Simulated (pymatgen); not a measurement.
# Rb₂MnF₄ seen with X-rays and with neutrons

Rb₂MnF₄ (space group I4/mmm, No. 139), with a = 4.227 Å and c = 13.799 Å (computed by DFT). Both patterns were computed from this one structure by kinematic theory, for Cu Kα radiation (1.5418 Å) and neutrons of 1.5402 Å (nuclear scattering alone). The axis d doesn’t depend on the wavelength, so lines of the same planes stand at the same place.

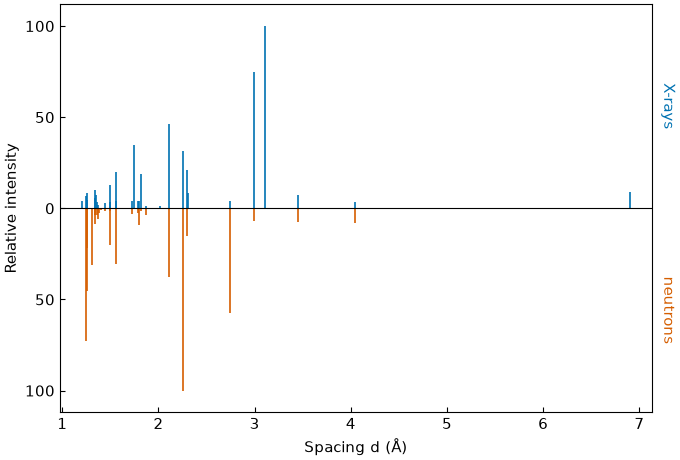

In the range that both cover, (103) (d = 3.112 Å) is the strongest line with X-rays and (114) (d = 2.259 Å) with neutrons. (114) goes from 32 % with X-rays to 100 % with neutrons. (110) goes from 75 % with X-rays to 7 % with neutrons. X-rays scatter from electrons, so Rb with 37 of them outweighs F with 9, and the atoms' scattering falls off towards small d. Neutrons scatter from nuclei, without such a fall-off, and with scattering lengths that have nothing to do with the number of electrons: 7.1 fm for Rb, −3.7 fm for Mn and 5.7 fm for F. The negative sign of Mn means a phase opposite to that of the other nuclei. The X-ray pattern was computed with B factors of 0.5 to 0.8 Å², the neutron pattern with the atoms at rest. Both patterns are scaled to their strongest line in the range shown; lines under about 1 % are missing.

Wall times of the underlying runs (pymatgen, Rb2MnF4), all on 1 thread of Arm Neoverse V2, shared host:

| run | wall time |
| --- | --- |
| X-ray powder pattern | 1.2 s |
| neutron powder pattern | 1.2 s |
